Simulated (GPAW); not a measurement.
# Core-hole calculation of the Sc K edge in Sc on a Y site in YSi2Ru2, part 2 of 3

Aim: near-edge spectra at the defect, next to it and farther off in Sc on a Y site in YSi2Ru2.

GPAW 26.7.0; X-ray absorption from dipole matrix elements to empty bands, plane-wave PAW LDA.

So far. Step 3 (Ground state of the crystal): The mesh shows no gap, so the system is treated as a metal and the core electron is put at the Fermi level (neutral cell).

The database entry behind the starting cell has ideal inner coordinates that were not refined, so it need not match the best structure at ambient conditions.

**5. Spectrum with XCH, Sc atom 11**

The holes are 8.1 Å apart. In GPAW the data set carries the hole's charge, so charge=0 means a charged cell and charge=-1 a neutral one. The excited electron is kept in the cell, where it fills the lowest empty states and screens the hole. After the field has converged, empty bands are computed with the density fixed and the dipole matrix elements are summed.

The absorber has 8 Ru at 3.15 Å, 8 Si at 3.20 Å and 2 Si at 3.50 Å (18-fold; the defect atom itself).

xas.py reads:

```python
import numpy as np
from ase import Atoms
from ase.parallel import parprint, paropen
from gpaw import GPAW, PW, FermiDirac, Mixer, MixerDif, setup_paths
from gpaw.test import gen
setup_paths.insert(0, '.')
gen('Sc', name='fch1s', xcname='LDA', corehole=(1, 0, 1), write_xml=True)
from gpaw.mpi import world
world.barrier()

atoms = Atoms('Ru10ScY4Si10',
    cell=[[2.07785, 6.23355, -4.76855],
     [6.23355, -2.07785, -4.76855],
     [-6.23355, 2.07785, -4.76855]],
    scaled_positions=[[0.0998764, 0.8510515, 0.5521216],
     [0.2989298, 0.0490722, 0.1489485],
     [0.5, 0.25, 0.75],
     [0.7010702, 0.4478784, 0.348002],
     [0.9001236, 0.651998, 0.9509278],
     [0.2989298, 0.5521216, 0.651998],
     [0.5, 0.75, 0.25],
     [0.7010702, 0.9509278, 0.8510515],
     [0.9001236, 0.1489485, 0.4478784],
     [0.0998764, 0.348002, 0.0490722],
     [0, 0, 0],
     [0.2000656, 0.2000531, 0.5998813],
     [0.3998282, 0.4001187, 0.2000531],
     [0.6001718, 0.5998813, 0.7999469],
     [0.7999344, 0.7999469, 0.4001187],
     [0, 0.3667097, 0.3667097],
     [0.1993261, 0.567491, 0.9680477],
     [0.4005567, 0.766817, 0.567491],
     [0.5994433, 0.9680477, 0.1673737],
     [0.8006739, 0.1673737, 0.766817],
     [0, 0.6332903, 0.6332903],
     [0.1993261, 0.8326263, 0.233183],
     [0.4005567, 0.0319523, 0.8326263],
     [0.5994433, 0.233183, 0.432509],
     [0.8006739, 0.432509, 0.0319523]],
    pbc=True)
atoms.calc = calc = GPAW(legacy_gpaw=True, mode=PW(400, force_complex_dtype=True), xc='LDA', setups={10: 'fch1s'},
    kpts={'size': (3, 3, 3), 'gamma': True}, occupations=FermiDirac(0.1),
    charge=-1, mixer=Mixer(0.1, 5, 50), maxiter=150,
    convergence={'density': 0.0001, 'eigenstates': 1e-6}, txt='scf.txt')
energy = atoms.get_potential_energy() + calc.get_reference_energy()
ef = calc.get_fermi_level()
out = dict(energy=energy, fermi=ef, forces=atoms.get_forces().tolist())
parprint(f'all-electron energy {energy:.4f} eV, Fermi level {ef:.4f} eV')
ev = np.array([[calc.get_eigenvalues(k, s) for k in range(len(calc.get_ibz_k_points()))] for s in range(calc.get_number_of_spins())])
out['homo'], out['lumo'], out['counts'] = ev[ev < ef].max(), ev[ev > ef].min(), sorted(set((ev < ef).sum((0, 2)).tolist()))
out['filled'] = (ev[:, 0] < ef).sum(1).tolist()

from ase.units import Ha
from gpaw.xas import dipole_matrix_elements
nb = int(calc.get_number_of_electrons() / 2) + 267
top, nb = nb, nb + 8 + nb // 12
nscf = calc.fixed_density(kpts={'size': (3, 3, 3), 'gamma': True}, nbands=nb,
    convergence={'bands': top, 'eigenstates': 5e-3}, maxiter=60, txt='nscf.txt')
cell = atoms.cell.array
ops = [cell.T @ U.T @ np.linalg.inv(cell.T) for U in nscf.wfs.kd.symmetry.op_scc]
E = np.arange(-6, 28, 0.1)
fwhm = np.interp(E, [4, 25], [0.9, 3.5])
Y, X, zero, highest = 0, 0, 1e9, 1e9
for spin in range(nscf.get_number_of_spins()):
    wfs = nscf.wfs
    mine = wfs.bd.get_slice()  # this rank's bands
    A = dipole_matrix_elements(wfs.setups[10])
    eps = np.zeros((wfs.kd.nibzkpts, nb))
    d = np.zeros((3, A.shape[1], wfs.kd.nibzkpts, nb), complex)
    for kpt in wfs.kpt_u:
        if kpt.s == spin and 10 in kpt.P_ani:
            eps[kpt.k, mine] = kpt.eps_n * Ha
            d[:, :, kpt.k, mine] = (kpt.weight * wfs.nspins / 2) ** 0.5 * np.inner(A, kpt.P_ani[10])
    world.sum(eps)
    world.sum(d)
    T = np.einsum('amkn,bmkn->abkn', d, d.conj()).real
    T = sum(np.einsum('ai,ijkn,bj->abkn', R, T, R) for R in ops) / len(ops)
    empty = eps > ef
    zero, highest = min(zero, eps[empty].min()), min(highest, eps[:, top - 1].min())
    lines = [(eps, T, empty)] if spin == 0 else lines + [(eps, T, empty)]
for eps, T, empty in lines:
    f = np.einsum('aakn->akn', T).reshape(3, -1)
    x = eps.ravel() - zero
    w = np.interp(x, E, fwhm) / 2.35482
    g = np.exp(-0.5 * ((E[:, None] - x) / w) ** 2) / (w * (2 * np.pi) ** 0.5)
    Y = Y + (f * empty.ravel()) @ g.T
    X = X + (f * ~empty.ravel()) @ g.T
out.update(E=E.round(2).tolist(), xas=Y.tolist(), xes=X.tolist(), zero=zero, valid=highest - zero, nk=len(eps), nb=nb)
for i in range(0, len(E), 10):
    parprint(f'{E[i]:7.2f}', *(f'{v:10.3e}' for v in Y[:, i]))
import json
with paropen('out.json', 'w') as f:
    json.dump(out, f)
```

On the command line:

```console
$ OMP_NUM_THREADS=1 mpirun -n 4 gpaw python xas.py
```

Numbers of over 12 decimals in the logs are rounded to 6 here.

What it wrote:

```text
Input parameters:
  charge: -1
  convergence: {density: 0.0001,
                eigenstates: 1e-06}
  kpts: {gamma: True,
         size: (3, 3, 3)}
  maxiter: 150
  mixer: {backend: pulay,
          beta: 0.1,
          method: separate,
          nmaxold: 5,
          weight: 50}
  mode: {ecut: 400.0,
         force_complex_dtype: True,
         name: pw}
  occupations: {fixmagmom: False,
                name: fermi-dirac,
                width: 0.1}
  setups: {10: fch1s}

Initialize ...

[... PAW data sets ...]

Reference energy: -1694008.912478  # eV

Spin-paired calculation

[... convergence settings ...]
Symmetries present (total): 2
  [... symmetry matrices ...]

27 k-points: 3 x 3 x 3 Monkhorst-Pack grid
14 k-points in the irreducible part of the Brillouin zone
       k-points in crystal coordinates                weights
   0:     0.00000000    0.00000000    0.00000000          1/27
   1:     0.00000000    0.00000000    0.33333333          2/27
   2:     0.00000000    0.33333333   -0.33333333          2/27
   3:     0.00000000    0.33333333    0.00000000          2/27
   4:     0.00000000    0.33333333    0.33333333          2/27
   5:     0.33333333   -0.33333333   -0.33333333          2/27
   6:     0.33333333   -0.33333333    0.00000000          2/27
   7:     0.33333333   -0.33333333    0.33333333          2/27
   8:     0.33333333    0.00000000   -0.33333333          2/27
   9:     0.33333333    0.00000000    0.00000000          2/27
          ...
  13:     0.33333333    0.33333333    0.33333333          2/27

Wave functions: Plane wave expansion
  Cutoff energy: 400.000 eV
  Number of coefficients (min, max): 7457, 7490
  Pulay-stress correction: 0.000000 eV/Ang^3 (de/decut=0.000000)
  Using FFTW library
  Wavefunction extrapolation:
    Improved wavefunction reuse through dual PAW basis

Occupation numbers: Fermi-Dirac:
  width: 0.1000  # eV

Eigensolver
   Davidson(niter=2)

Densities:
  Coarse grid: 40*40*40 grid
  Fine grid: 80*80*80 grid
  Total Charge: 0.000000

Density mixing:
  Method: separate
  Backend: pulay
  Linear mixing parameter: 0.1
  old densities: 5
  Width of damping distribution: 1.1
  Damping of long wavelength oscillations: 50

[... Hamiltonian set-up ...]
Number of atoms: 25
Number of atomic orbitals: 235
Number of bands in calculation: 158
Number of valence electrons: 256
Bands to converge: occupied

... initialized

Initializing position-dependent things.

Density initialized from atomic densities
Creating initial wave functions:
  158 bands from LCAO basis set

                 Sc

                  Ru
                      Ru

         Si  Y   Si Si Y      Si
                     Ru
               Rui       Ru
                 Siu       Siu
                      Rui
             Si     Y         Y   Si

                     Ru
                         Ru

Atomic positions and initial magnetic moments

Positions:
   0 Ru     2.070923    0.001453   -7.167367    ( 0.0000,  0.0000,  0.0000)
   1 Ru    -0.001453    2.070922   -2.369733    ( 0.0000,  0.0000,  0.0000)
   2 Ru    -2.077850    4.155700   -7.152825    ( 0.0000,  0.0000,  0.0000)
   3 Ru     2.079303    4.162628   -7.138284    ( 0.0000,  0.0000,  0.0000)
   4 Ru     0.006928    6.232097  -11.935916    ( 0.0000,  0.0000,  0.0000)
   5 Ru    -0.001453    2.070922   -7.167366    ( 0.0000,  0.0000,  0.0000)
   6 Ru     4.155700    2.077850   -7.152825    ( 0.0000,  0.0000,  0.0000)
[...]
22 Si    -4.158745    4.160571   -6.032861    ( 0.0000,  0.0000,  0.0000)
  23 Si     0.003045    4.150829   -6.032861    ( 0.0000,  0.0000,  0.0000)
  24 Si     4.160570    4.158744   -6.032860    ( 0.0000,  0.0000,  0.0000)

Unit cell:
           periodic     x           y           z      points  spacing
  1. axis:    yes    2.077850    6.233550   -4.768550    40     0.1643
  2. axis:    yes    6.233550   -2.077850   -4.768550    40     0.1664
  3. axis:    yes   -6.233550    2.077850   -4.768550    40     0.1664

  Lengths:   8.118724   8.118724   8.118724
  Angles:  108.061331  69.819268  69.819268

Effective grid spacing dv^(1/3) = 0.1860

iter:   1  -277.401066
iter:   2  -243.571946   -0.33  -1.14
iter:   3  -236.194214   -1.51  -1.25
iter:   4  -243.961603   +0.11  -1.31
iter:   5  -229.136898   -1.28  -1.33
iter:   6  -229.480595   -1.85  -1.60
iter:   7  -238.365938   -0.53  -1.66
iter:   8  -230.452723   -1.39  -1.53
iter:   9  -229.102918   -2.95  -1.92
iter:  10  -227.842143   -2.36  -2.12
iter:  11  -227.835694   -3.37  -2.51
iter:  12  -227.760655c  -3.39  -2.52
iter:  13  -227.717082c  -3.17  -2.57
iter:  14  -227.714597c  -3.49  -2.74
iter:  15  -227.713534c  -4.12  -2.87
iter:  16  -227.712980c  -5.07  -2.95
iter:  17  -227.712244c  -5.55  -3.05
iter:  18  -227.712925c  -5.05  -3.11
iter:  19  -227.711950c  -5.19  -3.29
iter:  20  -227.711619c  -4.96  -3.48
iter:  21  -227.711760c  -5.94  -3.70
iter:  22  -227.711710c  -6.37c -3.93
iter:  23  -227.711747c  -6.26c -4.13c

Converged after 23 iterations.

Dipole moment: (-0.000000, 0.000000, -0.000000) |e|*Ang

Energy contributions relative to reference atoms: (reference = -1694008.912478)

Kinetic:        +63.431982
Potential:      -79.349119
External:        +0.000000
XC:            -208.391160
Entropy (-ST):   -0.441740
Local:           -3.182580
SIC:             +0.000000
--------------------------
Free energy:   -227.932617
Extrapolated:  -227.711747

Showing only first 2 kpts
 Kpt  Band  Eigenvalues  Occupancy
  0   126      9.27402    1.27198
  0   127      9.45988    0.42813
  0   128      9.57376    0.16044
  0   129      9.66657    0.06665

  1   126      9.30883    1.10456
  1   127      9.36981    0.80267
  1   128      9.48963    0.33649
[...]
Fermi level: 9.32982

No gap
No difference between direct/indirect transitions

Forces in eV/Ang:
  0 Ru   -0.17320    0.00942   -0.14447
  1 Ru   -0.00943   -0.17318    0.14447
  2 Ru   -0.00000   -0.00000    0.00000
  3 Ru    0.00941    0.17318    0.14447
  4 Ru    0.17318   -0.00941   -0.14448
  5 Ru   -0.00941   -0.17318   -0.14447
  6 Ru    0.00000    0.00000   -0.00000
[...]
22 Si   -0.08493   -0.08239    0.13290
 23 Si    0.08494    0.08239    0.13290
 24 Si   -0.08239    0.08495    0.13289
Scalar-relativistic atomic LDA calculation for Sc (Scandium, Z=21)
Core hole in 1s state (1s occupation: 1.0)
600 radial gridpoints.
|------------------------------------------------|
|------------------------------------------------|
[... the atom generator's iteration count ...]

Energy contributions:
-------------------------
Kinetic:     +599.923904
XC:           -31.351934
Potential:  -1165.237108
-------------------------
Total:       -596.665138

state      eigenvalue         ekin         rmax
-----------------------------------------------
1s^1.0 :  -170.075968   218.559873        0.047
2s^2.0 :   -19.622389    39.292564        0.276
2p^6.0 :   -16.820642    39.107669        0.221
3s^2.0 :    -2.695770     8.374742        0.880
3p^6.0 :    -1.901345     7.380150        0.895
3d^1.0 :    -0.610272     4.556744        0.924
4s^2.0 :    -0.439327     1.272882        2.638
4p^0.0 :    -0.291045     0.931272        3.098
-----------------------------------------------
(units: Bohr and Hartree)

Generating PAW setup
Kinetic energy of the core from tauc = 534.299129
Cutoffs:
rc(s)=2.320
rc(p)=2.420
rc(d)=2.260
rc(vbar)=2.260
rc(comp)=2.320
rc(nct)=2.420

Kinetic energy of the core states: 531.791014
Charge: 1.0
Core electrons: 9.0
Valence electrons: 11.0
Pseudo-core charge: 0.000001
Shape function alpha=1.858
Pseudo-electron charge 4.365555
state    eigenvalue         norm
--------------------------------
3s(2) :    -2.695770     0.374397
4s(2) :    -0.439327     0.979167
3p(6) :    -1.901345     0.210513
4p(0) :    -0.291045     0.976764
3d(1) :    -0.610272     0.395350
*d    :     0.389728
--------------------------------

Diagonalizing with gridspacing h=0.050

state   all-electron     PAW
-------------------------------
3s:      -2.695770    -2.696238
3p:      -1.901345    -1.902305
3d:      -0.610272    -0.610960
*f:                   -0.029235
-------------------------------
all-electron energy -1694236.6242 eV, Fermi level 9.3298 eV
[...]
25.00  5.768e-07  5.768e-07  5.532e-07
  26.00  5.726e-07  5.726e-07  6.921e-07
  27.00  5.840e-07  5.840e-07  8.883e-07
```

Elapsed: 8.1 min, on 4 MPI ranks of Intel Xeon Platinum 8375C at 2.90GHz (Ice Lake), shared host; peak memory 1 GiB.

The Sc K spectrum, Sc atom 11, excited-electron core hole (neutral cell) (energy from the lowest empty level; intensity scaled to a mean of 1 over the first 20 eV):

```
E (eV)  isotropic  ε ∥ x  ε ∥ z
  -2.0       0.00   0.00   0.00
  -0.5       0.03   0.05   0.00
   1.0       0.18   0.24   0.07
   2.5       0.11   0.12   0.08
   4.0       0.52   0.72   0.14
   5.5       0.78   0.91   0.53
   7.0       1.46   1.62   1.15
   8.5       1.85   1.51   2.53
  10.0       1.21   0.87   1.89
  11.5       1.04   1.16   0.82
  13.0       1.35   1.48   1.09
  14.5       1.37   1.41   1.28
  16.0       1.36   1.48   1.12
  17.5       1.01   1.08   0.88
  19.0       0.88   0.90   0.82
  20.5       0.94   0.96   0.91
  22.0       0.93   0.97   0.84
  23.5       0.88   0.95   0.75
  25.0       0.92   0.93   0.89
  26.5       1.04   0.92   1.26
```

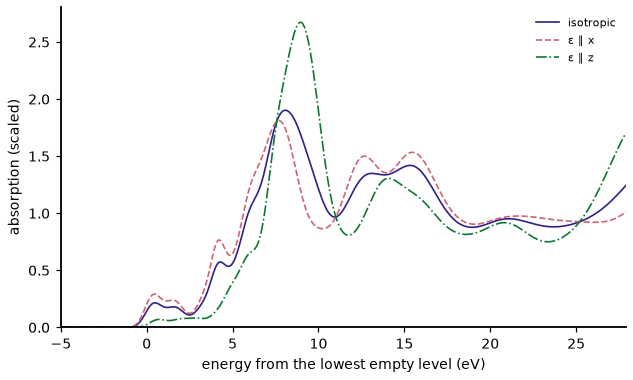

The Sc K edge, Sc atom 11, excited-electron core hole (neutral cell): main maxima at 8.1, 15.3 and 21.1 eV.

Main maxima below 27 eV (height): 0.5 eV (0.22), 4.3 eV (0.57), 8.1 eV (1.90), 15.3 eV (1.42) and 21.1 eV (0.95). A K edge sees empty p states, which here mix into the lowest empty bands, so that weight starts at the zero.

The total-energy difference is 4494.30 eV. One term is added: -21.68 eV, since the hole is spin-paired here and a spin-polarised one costs that much less in the free atom (computed apart). The photon energy is then 4472.62 eV. The tabulated edge of the element is 4492 eV. The functional leaves an error in such absolute values: in the free atom LDA prices this hole 12.5 eV below PBE (computed apart), and PBE is itself good to a few eV.

**6. Reference energy of the cell**

The absorbing element, whose data set is made anew, changes for the next run, so it gets a reference energy of its own.

scf.py reads:

```python
import numpy as np
from ase import Atoms
from ase.parallel import parprint, paropen
from gpaw import GPAW, PW, FermiDirac, Mixer, MixerDif, setup_paths
from gpaw.test import gen
setup_paths.insert(0, '.')
gen('Si', name='nch1s', xcname='LDA', corehole=(1, 0, 0), write_xml=True)
from gpaw.mpi import world
world.barrier()

atoms = Atoms('Ru10ScY4Si10',
    cell=[[2.07785, 6.23355, -4.76855],
     [6.23355, -2.07785, -4.76855],
     [-6.23355, 2.07785, -4.76855]],
    scaled_positions=[[0.0998764, 0.8510515, 0.5521216],
     [0.2989298, 0.0490722, 0.1489485],
     [0.5, 0.25, 0.75],
     [0.7010702, 0.4478784, 0.348002],
     [0.9001236, 0.651998, 0.9509278],
     [0.2989298, 0.5521216, 0.651998],
     [0.5, 0.75, 0.25],
     [0.7010702, 0.9509278, 0.8510515],
     [0.9001236, 0.1489485, 0.4478784],
     [0.0998764, 0.348002, 0.0490722],
     [0, 0, 0],
     [0.2000656, 0.2000531, 0.5998813],
     [0.3998282, 0.4001187, 0.2000531],
     [0.6001718, 0.5998813, 0.7999469],
     [0.7999344, 0.7999469, 0.4001187],
     [0, 0.3667097, 0.3667097],
     [0.1993261, 0.567491, 0.9680477],
     [0.4005567, 0.766817, 0.567491],
     [0.5994433, 0.9680477, 0.1673737],
     [0.8006739, 0.1673737, 0.766817],
     [0, 0.6332903, 0.6332903],
     [0.1993261, 0.8326263, 0.233183],
     [0.4005567, 0.0319523, 0.8326263],
     [0.5994433, 0.233183, 0.432509],
     [0.8006739, 0.432509, 0.0319523]],
    pbc=True)
atoms.calc = calc = GPAW(legacy_gpaw=True, mode=PW(400, force_complex_dtype=True), xc='LDA', setups={18: 'nch1s'},
    kpts={'size': (3, 3, 3), 'gamma': True}, occupations=FermiDirac(0.1),
    charge=0, mixer=Mixer(0.1, 5, 50), maxiter=150,
    convergence={'density': 0.0001, 'eigenstates': 1e-6}, txt='scf.txt')
energy = atoms.get_potential_energy() + calc.get_reference_energy()
ef = calc.get_fermi_level()
out = dict(energy=energy, fermi=ef, forces=atoms.get_forces().tolist())
parprint(f'all-electron energy {energy:.4f} eV, Fermi level {ef:.4f} eV')
ev = np.array([[calc.get_eigenvalues(k, s) for k in range(len(calc.get_ibz_k_points()))] for s in range(calc.get_number_of_spins())])
out['homo'], out['lumo'], out['counts'] = ev[ev < ef].max(), ev[ev > ef].min(), sorted(set((ev < ef).sum((0, 2)).tolist()))
out['filled'] = (ev[:, 0] < ef).sum(1).tolist()
import json
with paropen('out.json', 'w') as f:
    json.dump(out, f)
```

On the command line:

```console
$ OMP_NUM_THREADS=1 mpirun -n 4 gpaw python scf.py
```

What it wrote:

```text
Input parameters:
  convergence: {density: 0.0001,
                eigenstates: 1e-06}
  kpts: {gamma: True,
         size: (3, 3, 3)}
  maxiter: 150
  mixer: {backend: pulay,
          beta: 0.1,
          method: separate,
          nmaxold: 5,
          weight: 50}
  mode: {ecut: 400.0,
         force_complex_dtype: True,
         name: pw}
  occupations: {fixmagmom: False,
                name: fermi-dirac,
[...]
3s(2) :    -0.399754     1.114161
*s    :     0.600246
3p(2) :    -0.152955     1.005401
*p    :     0.847045
*d    :     0.000000
--------------------------------

Diagonalizing with gridspacing h=0.050

state   all-electron     PAW
-------------------------------
3s:      -0.399754    -0.399911
3p:      -0.152955    -0.153089
*d:                    0.032715
*f:                    0.069217
-------------------------------
all-electron energy -1698730.9212 eV, Fermi level 9.3844 eV
[key lines of the parts left out:]
Converged after 16 iterations.
Dipole moment: (0.000000, -0.000000, 0.000000) |e|*Ang
Free energy:   -216.671450
Fermi level: 9.38445
```

Run time: 2.6 min. Hardware: 4 MPI ranks; peak memory 0.57 GiB.

Reference energy: -1698730.921 eV with the cores included.

[end of part 2 of 3]

[Banner, clock and machine lines of the logs are left out without a mark of their own.]

[Logs are printed without paths, hosts, clocks, repeated set-up lines and the standing remarks that a program may print on its own settings, such as how far it seeks lower states.]

[Hosts, paths, dates, database ids (printed as entryN), source tags and the programs' standing remarks are cut or masked in the printed files.]

[Lists of maxima count a maximum above −3 eV only where it reaches 4 % of the highest in the window and stands out from its surroundings by 2 % of it (1.5 % where it reaches 55 %); shoulders and weaker maxima are passed over, and of the rest the first, up to two pre-edge ones and the few strongest are named.]
